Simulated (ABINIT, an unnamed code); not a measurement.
**Quasiparticle gap of WO3 (Pm-3m) in ABINIT**

Wanted: ground state, empty states, screening and self-energy for WO3 (Pm-3m).

Program: ABINIT 10.8.3. Level of theory: LDA and many-body steps on it, plane waves. Results are calculated unless marked as measured.

### 1. The starting structure

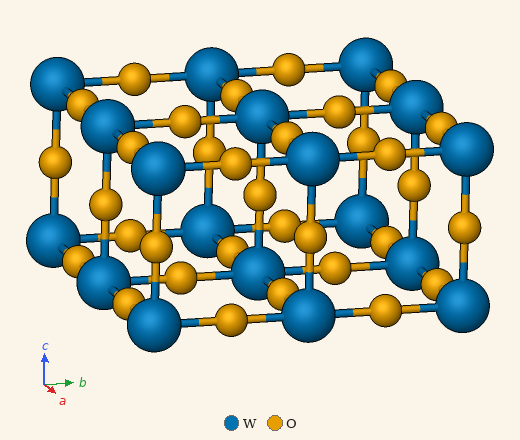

The starting structure, seen slightly off an axis (tungsten blue, oxygen orange). 2×2×1 cells are drawn. Some periodic images of atoms are drawn too.

The cell and positions are those that the Materials Project relaxed with its own functionals (PBE, PBE+U or r2SCAN), kept fixed. Spin-orbit coupling is left out unless a step names it.

### 2. Ground state

This step: ABINIT 10.8.3; DFT, LDA, plane waves, norm-conserving pseudopotentials.

The ground-state density comes first.

run.abi reads:

```
acell 3*1.0 Angstrom
rprim 
  3.806204750000 0.000000000000 0.000000000000
  0.000000000000 3.806204750000 0.000000000000
  0.000000000000 0.000000000000 3.806204750000
ntypat 2
znucl 74 8
natom 4
typat 1 2 2 2
xred 
  0.000000000000 0.000000000000 0.000000000000
  0.000000000000 0.000000000000 0.500000000000
  0.000000000000 0.500000000000 0.000000000000
  0.500000000000 0.000000000000 0.000000000000
pp_dirpath "pseudos"
pseudos "W.upf, O.upf"
ecut 36
ngkpt 6 6 6
nshiftk 1
shiftk 0 0 0
kptopt 1
chksymbreak 0
nband 22
occopt 1
tolvrs 1e-10
nstep 60
prtwf 0
optforces 0
optstress 0
indata_prefix "in"
outdata_prefix "out"
tmpdata_prefix "tmp"
```

Launch:

```console
> OMP_NUM_THREADS=1 mpirun -n 4 abinit run.abi > log
```

Numbers of over 12 decimals in the logs are rounded to 6 here.

The program printed:

```text
.Version 10.8.3 of ABINIT. v10.8.2 released Aug 2026.

 Symmetries : space group Pm -3 m (#221); Bravais cP (primitive cubic)
================================================================================
 Values of the parameters that define the memory need of the present run
     intxc =       0    ionmov =       0      iscf =       7    lmnmax =       8
     lnmax =       8     mgfft =      40  mpssoang =       4    mqgrid =    3001
     natom =       4  nloc_mem =       1    nspden =       1   nspinor =       1
    nsppol =       1      nsym =      48    n1xccc =    2501    ntypat =       2
    occopt =       1   xclevel =       1
-    mband =          22        mffmem =           1         mkmem =           5
       mpw =        3872          nfft =       64000          nkpt =          20
================================================================================
  Rough estimation (10% accuracy) of disk space for files :
================================================================================

--------------------------------------------------------------------------------
------------- Echo of variables that govern the present computation ------------
--------------------------------------------------------------------------------
 -outvars: echo values of preprocessed input variables --------
            acell      1.8897261259E+00  1.8897261259E+00  1.8897261259E+00 Bohr

      chksymbreak           0
             ecut      3.60000000E+01 Hartree
-          fftalg         312

              ixc       -1012
              kpt      0.00000000E+00  0.00000000E+00  0.00000000E+00
                       1.66666667E-01  0.00000000E+00  0.00000000E+00
                       3.33333333E-01  0.00000000E+00  0.00000000E+00
                       5.00000000E-01  0.00000000E+00  0.00000000E+00
                       1.66666667E-01  1.66666667E-01  0.00000000E+00
                       3.33333333E-01  1.66666667E-01  0.00000000E+00
                       5.00000000E-01  1.66666667E-01  0.00000000E+00
                       3.33333333E-01  3.33333333E-01  0.00000000E+00
                       5.00000000E-01  3.33333333E-01  0.00000000E+00
   [... 9 further rows ...]
                       5.00000000E-01  5.00000000E-01  3.33333333E-01
                       5.00000000E-01  5.00000000E-01  5.00000000E-01
         kptrlatt        6    0    0      0    6    0      0    0    6
          kptrlen      4.31561073E+01
P           mkmem           5
            natom           4
            nband          22
            ngfft          40      40      40
             nkpt          20
            nstep          60
             nsym          48
           ntypat           2
              occ      2.000000  2.000000  2.000000  2.000000  2.000000  2.000000
                       2.000000  2.000000  2.000000  2.000000  2.000000  2.000000
                       2.000000  2.000000  2.000000  2.000000  0.000000  0.000000
                       0.000000  0.000000  0.000000  0.000000
        optforces           0
        optstress           0
            prtwf           0
            rprim      3.8062047500E+00  0.0000000000E+00  0.0000000000E+00
[...]
spgroup         221

           tolvrs      1.00000000E-10

             xred      0.0000000000E+00  0.0000000000E+00  0.0000000000E+00
[...]
znucl       74.00000    8.00000

================================================================================

 chkinp: Checking input parameters for consistency.

================================================================================
== DATASET  1 ==================================================================
-   mpi_nproc: 4, omp_nthreads: 1 (-1 if OMP is not activated)

--- !DatasetInfo
iteration_state: {dtset: 1, }
dimensions: {natom: 4, nkpt: 20, mband: 22, nsppol: 1, nspinor: 1, nspden: 1, mpw: 3872, }
cutoff_energies: {ecut:  36.0, pawecutdg:  -1.0, }
electrons: {nelect:   3.20000000E+01, charge:   0.00000000E+00, occopt:   1.00000000E+00, tsmear:   1.00000000E-02, }

 Real(R)+Recip(G) space primitive vectors, cartesian coordinates (Bohr,Bohr^-1):
 R(1)=  7.1926846  0.0000000  0.0000000  G(1)=  0.1390301  0.0000000  0.0000000
 R(2)=  0.0000000  7.1926846  0.0000000  G(2)=  0.0000000  0.1390301  0.0000000
 R(3)=  0.0000000  0.0000000  7.1926846  G(3)=  0.0000000  0.0000000  0.1390301
 Unit cell volume ucvol=  3.7211146E+02 bohr^3
 Angles (23,13,12)=  9.00000000E+01  9.00000000E+01  9.00000000E+01 degrees

 getcut: wavevector=  0.0000  0.0000  0.0000  ngfft=  40  40  40
         ecut(hartree)=     36.000   => boxcut(ratio)=   2.05898

--- Pseudopotential description ------------------------------------------------
- W Generated using ONCVPSP code by D. R. Hamann
- 74.00000  14.00000  180309                  znucl, zion, pspdat
12 -1012 3 -1 1380                            pspcod,pspxc,lmax,lloc,mmax
     nproj     2     2     2     2
  pspatm : epsatm=   11.27607432
         --- l  ekb(1:nproj) -->
[...]
pspatm: atomic psp has been read  and splines computed

- O Generated using ONCVPSP code by D. R. Hamann
-  8.00000   6.00000  201201                  znucl, zion, pspdat
12 -1012 2 -1 926                             pspcod,pspxc,lmax,lloc,mmax
     nproj     2     2     1     0
  pspatm : epsatm=    6.27558587
         --- l  ekb(1:nproj) -->
[...]
2   -1.033686
 pspatm: atomic psp has been read  and splines computed

   9.63290622E+02                                ecore*ucvol(ha*bohr**3)
--------------------------------------------------------------------------------

_setup2: Arith. and geom. avg. npw (full set) are    3838.671    3838.653

================================================================================

--- !BeginCycle
iteration_state: {dtset: 1, }
solver: {iscf: 7, nstep: 60, nline: 4, wfoptalg: 0, }
tolerances: {tolvrs: 1.00E-10, }

     iter   Etot(hartree)      deltaE(h)  residm     vres2
 ETOT  1  -124.93490588266    -1.249E+02 2.527E-01 1.438E+03
 ETOT  2  -123.23268081112     1.702E+00 9.850E-02 6.204E+03
 ETOT  3  -125.50482118032    -2.272E+00 2.964E-02 8.231E+01
 ETOT  4  -125.51650341114    -1.168E-02 1.932E-02 3.979E+01
 ETOT  5  -125.52348219160    -6.979E-03 1.538E-02 7.705E+00
 ETOT  6  -125.52591323295    -2.431E-03 1.351E-02 6.079E-02
 ETOT  7  -125.52593251018    -1.928E-05 6.008E-03 4.718E-03
 ETOT  8  -125.52593326201    -7.518E-07 3.724E-03 3.439E-04
 ETOT  9  -125.52593329774    -3.573E-08 1.684E-03 5.285E-05
 ETOT 10  -125.52593331592    -1.818E-08 7.813E-04 4.089E-07
 ETOT 11  -125.52593331600    -7.877E-11 3.293E-04 3.473E-09
 ETOT 12  -125.52593331600    -7.105E-14 1.606E-04 4.256E-11

 At SCF step   12       vres2   =  4.26E-11 < tolvrs=  1.00E-10 =>converged.

--- !ResultsGS
iteration_state: {dtset: 1, }
comment   : Summary of ground state results
lattice_vectors:
- [  7.1926846,   0.0000000,   0.0000000, ]
- [  0.0000000,   7.1926846,   0.0000000, ]
- [  0.0000000,   0.0000000,   7.1926846, ]
lattice_lengths: [   7.19268,    7.19268,    7.19268, ]
lattice_angles: [ 90.000,  90.000,  90.000, ] # degrees, (23, 13, 12)
lattice_volume:   3.7211146E+02
convergence: {deltae: -7.105E-14, res2:  4.256E-11, residm:  1.606E-04, diffor:  0.000E+00, }
etotal    :  -1.25525933E+02
entropy   :   0.00000000E+00
fermie    :   1.27486584E-01
cartesian_stress_tensor: null
pressure_GPa: null
xred      :
- [  0.0000E+00,   0.0000E+00,   0.0000E+00,  W]
- [  0.0000E+00,   0.0000E+00,   5.0000E-01,  O]
- [  0.0000E+00,   5.0000E-01,   0.0000E+00,  O]
- [  5.0000E-01,   0.0000E+00,   0.0000E+00,  O]
cartesian_forces: null
force_length_stats: {min: null, max: null, mean: null, }

 Integrated electronic density in atomic spheres:
 ------------------------------------------------
 Atom  Sphere_radius  Integrated_density
[...]
4        2.00000          6.32275012
================================================================================

 ----iterations are completed or convergence reached----

 Mean square residual over all n,k,spin=   82.463E-08; max=  16.062E-05
 reduced coordinates (array xred) for    4 atoms
       0.000000000000      0.000000000000      0.000000000000
       0.000000000000      0.000000000000      0.500000000000
       0.000000000000      0.500000000000      0.000000000000
       0.500000000000      0.000000000000      0.000000000000
 rms dE/dt=  0.0000E+00; max dE/dt=  0.0000E+00; dE/dt below (all hartree)
    1       0.000000000000      0.000000000000      0.000000000000
    2       0.000000000000      0.000000000000      0.000000000000
    3       0.000000000000      0.000000000000      0.000000000000
    4       0.000000000000      0.000000000000      0.000000000000

 cartesian coordinates (angstrom) at end:
    1      0.000000     0.000000     0.000000
    2      0.000000     0.000000     1.903102
    3      0.000000     1.903102     0.000000
    4      1.903102     0.000000     0.000000
 length scales=  1.889726125908  1.889726125908  1.889726125908 bohr
              =  1.000000000000  1.000000000000  1.000000000000 angstroms
 prteigrs : about to open file out_EIG
 Fermi (or HOMO) energy (hartree) =   0.12749   Average Vxc (hartree)=  -0.38549
 Eigenvalues (hartree) for nkpt=  20  k points:
 kpt#   1, nband= 22, wtk=  0.00463, kpt=  0.0000  0.0000  0.0000 (reduced coord)
  -2.62099   -1.30486   -1.30486   -1.30486   -0.53834   -0.50744   -0.50744    0.01231
   0.01231    0.01231    0.08420    0.08420    0.08420    0.08837    0.08837    0.08837
   0.14724    0.14724    0.14724    0.33490    0.33490    0.36615
 prteigrs : prtvol=0 or 1, do not print more k-points.

--- !EnergyTerms
iteration_state     : {dtset: 1, }
comment             : Components of total free energy in Hartree
kinetic             :  5.31384104913144E+01
hartree             :  3.66852544276442E+01
xc                  : -2.86712977226158E+01
Ewald energy        : -7.20671786801672E+01
psp_core            :  2.58871529363210E+00
local_psp           : -1.21940556100706E+02
non_local_psp       :  4.74071897489853E+00
total_energy        : -1.25525933316000E+02
total_energy_eV     : -3.41573465534893E+03
band_energy         : -1.58764782768342E+01

== END DATASET(S) ==============================================================
================================================================================

 -outvars: echo values of variables after computation  --------
           etotal     -1.2552593332E+02
            nband          22
             nkpt          20
          spgroup         221
 [... the other variables as echoed above ...]

 Calculation completed.
```

Run time: 31 s. Hardware: 4 MPI ranks of Arm Neoverse N1, shared host; peak memory 0.33 GiB; 2.1 min of CPU time.

This step gave:

```
total energy               : -3415.7347 eV
gap                        : 0.5374 eV
k of the valence top       : 0.5, 0.5, 0.5
k of the conduction bottom : 0, 0, 0
least direct gap           : 1.602 eV
```

The gap is indirect, with the least direct gap 1.06 eV higher.

(Continued in part 2 of 3.)

[Paths, hosts, dates, memory and timing lines, banners, echoed tables and standing remarks are left out of the program output.]

[Logs are printed without paths, hosts, clocks, repeated set-up lines and the standing remarks that a program may print on its own settings, such as how far it seeks lower states.]

[Runs of the session that timed out or met a known fault of the program may be left out.]

[Hosts, paths, dates, database ids (printed as entryN), source tags and the programs' standing remarks are cut or masked in the printed files.]

[G0W0 gaps are taken among the corrected bands and points alone; a level outside them can change the order at an edge.]

[Where the unnamed code stands beside ABINIT at settings called matched, ABINIT's density can come from a denser mesh and the files from another edition; pairs whose starting gaps differed by over 0.03 eV were left out, so agreement reads better than it is.]
